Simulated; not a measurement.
Run report: C6H10Ti, single-point calculation

C6H10Ti (Ti(C5H4Me)H3), computed with RHF, mp2/def2-SVPD.

The geometry comes from this level: PBE-D4/def2-SVP. Figures and captions count atoms from 1; the log counts them from 0 in places.

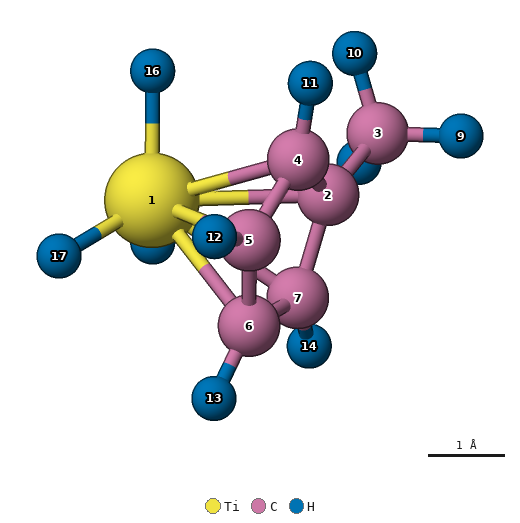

*The input geometry (ball-and-stick view, seen at a tilt; atoms are numbered from 1 in the order of the input). Sticks mark near contacts.*

Bond lengths as drawn: C–C 1.42 to 1.50 Å, C–H 1.10 to 1.11 Å, C–Ti 2.33 to 2.34 Å and H–Ti 1.72 Å.

Input
```yaml
crystal:
  periodic: [false, false, false]
  atoms:
    - {symbol: Ti, position_ang: [-0.307044, -0.425362, -1.444619]}
    - {symbol: C, position_ang: [0.365812, 0.503383, 0.597146]}
    - {symbol: C, position_ang: [1.246358, 1.714854, 0.599449]}
    - {symbol: C, position_ang: [-1.064907, 0.498574, 0.565791]}
    - {symbol: C, position_ang: [-1.504206, -0.856742, 0.508723]}
    - {symbol: C, position_ang: [-0.352485, -1.694950, 0.510109]}
    - {symbol: C, position_ang: [0.801405, -0.859266, 0.568490]}
    - {symbol: H, position_ang: [2.226211, 1.501494, 0.129613]}
    - {symbol: H, position_ang: [1.440257, 2.055721, 1.639228]}
    - {symbol: H, position_ang: [0.773681, 2.557209, 0.056898]}
    - {symbol: H, position_ang: [-1.703597, 1.389028, 0.571460]}
    - {symbol: H, position_ang: [-2.542943, -1.198756, 0.424423]}
    - {symbol: H, position_ang: [-0.358136, -2.788656, 0.428808]}
    - {symbol: H, position_ang: [1.845482, -1.192169, 0.575060]}
    - {symbol: H, position_ang: [1.360572, -0.563050, -1.852835]}
    - {symbol: H, position_ang: [-0.979631, 1.106626, -1.853401]}
    - {symbol: H, position_ang: [-1.246838, -1.747928, -2.024331]}
basis:
  gaussian: {orbitals: def2-SVPD}
hamiltonian: {xc: {name: HF}}
correlation: {method: mp2}
scf: {lower_state_search: light}
output: {forces: true}
```

Launched with:
```bash
dft run in.yaml --threads 4 --pin off --events-out ev --progress --plain --max-ram 4787MiB
```

Log
```
Functional definition: HF
  name "HF"
  cite "Fock, Z. Phys. 61, 126 (1930) doi:10.1007/BF01340294"
  parent pbe
  exchange = exact_x
  correlation = 0
2366 factors; integrals over basis functions are off by at most 1.0e-3 eV
mean field evaluation 1: about -29410.4630 eV, gradient 4.4e1 eV
mean field evaluation 2: about -29410.9988 eV, gradient 4.4e1 eV
mean field evaluation 4: about -29417.4855 eV, gradient 7.4e0 eV
mean field evaluation 8: about -29417.7105 eV, gradient 5.9e-1 eV
mean field -29417.71420693 eV, -1081.0810570617 hartree, gradient 6.0e-6 eV, S^2 0.000000; 0 other end points of the search recorded, 0 dependent functions left out
11 core orbitals not correlated: weight in the atoms' cores, before any rotation towards them, 1.000 or more for the frozen orbitals, at most 0.000 for the correlated occupied ones
reference -29417.71420693 eV, -1081.0810570617 hartree; 23, 23 occupied and 200, 200 virtual orbitals, 2366 factors
second order -32.91806404 eV of doubles, -0.00000000 eV of singles
the calculation of the forces begins
mean field evaluation 16: about -29417.1331 eV, gradient 2.1e0 eV
Total energy: -29450.63227096 eV, -1082.2907736024 hartree
Atom 0 at    -0.307044    -0.425362    -1.444619 Å, force     0.026853     0.044236     0.534727 eV/Å
Atom 1 at     0.365812     0.503383     0.597146 Å, force    -0.127045    -0.180077    -0.244680 eV/Å
Atom 2 at     1.246358     1.714854     0.599449 Å, force     0.202150     0.293233     0.042976 eV/Å
Atom 3 at    -1.064907     0.498574     0.565791 Å, force    -0.005935     0.160194     0.052270 eV/Å
Atom 4 at    -1.504206    -0.856742     0.508723 Å, force    -0.220883    -0.012530    -0.152072 eV/Å
Atom 5 at    -0.352485    -1.694950     0.510109 Å, force     0.053529    -0.214102    -0.144197 eV/Å
Atom 6 at     0.801405    -0.859266     0.568490 Å, force     0.156268     0.042474     0.049487 eV/Å
Atom 7 at     2.226211     1.501494     0.129613 Å, force    -0.300780     0.042259     0.100310 eV/Å
Atom 8 at     1.440257     2.055721     1.639228 Å, force    -0.074109    -0.128619    -0.293192 eV/Å
Atom 9 at     0.773681     2.557209     0.056898 Å, force     0.125375    -0.266408     0.125506 eV/Å
Atom 10 at    -1.703597     1.389028     0.571460 Å, force     0.182393    -0.253744    -0.023334 eV/Å
Atom 11 at    -2.542943    -1.198756     0.424423 Å, force     0.298709     0.082828     0.025151 eV/Å
Atom 12 at    -0.358136    -2.788656     0.428808 Å, force    -0.012725     0.310537     0.024132 eV/Å
Atom 13 at     1.845482    -1.192169     0.575060 Å, force    -0.297312     0.096673    -0.023846 eV/Å
Atom 14 at     1.360572    -0.563050    -1.852835 Å, force     0.011641     0.001863    -0.018074 eV/Å
Atom 15 at    -0.979631     1.106626    -1.853401 Å, force     0.001564     0.009960    -0.019990 eV/Å
Atom 16 at    -1.246838    -1.747928    -2.024331 Å, force    -0.019692    -0.028778    -0.035175 eV/Å
Dipole moment:     0.058027     0.084349     0.513110 e Å
```

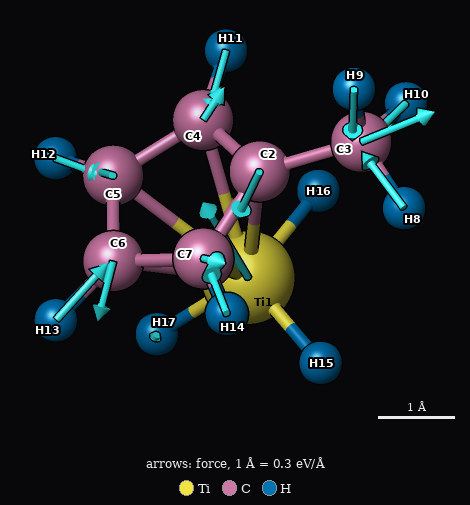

*Forces on the atoms as teal arrows (ball-and-stick view, seen at a tilt; atoms are numbered from 1 in the order of the input); the smallest are left out.*

The largest act on Ti1 (0.54 eV/Å); C3 (0.36 eV/Å); C2 (0.33 eV/Å); H9 (0.33 eV/Å), among others. The geometry is not a stationary point of this energy.

Results in brief

```csv
quantity,value
outcome,converged
total energy,−29450.6323 eV
mean-field energy,−29417.7142 eV
SCF solution under orbital rotations,stable
largest force (length of the vector),0.537 eV/Å
dipole moment,2.51 D
hardware,"4 threads of Arm Neoverse N1, 23 GiB of memory available, shared host"
wall time,31 s (CPU time 2 min)
peak memory,1 GiB
```
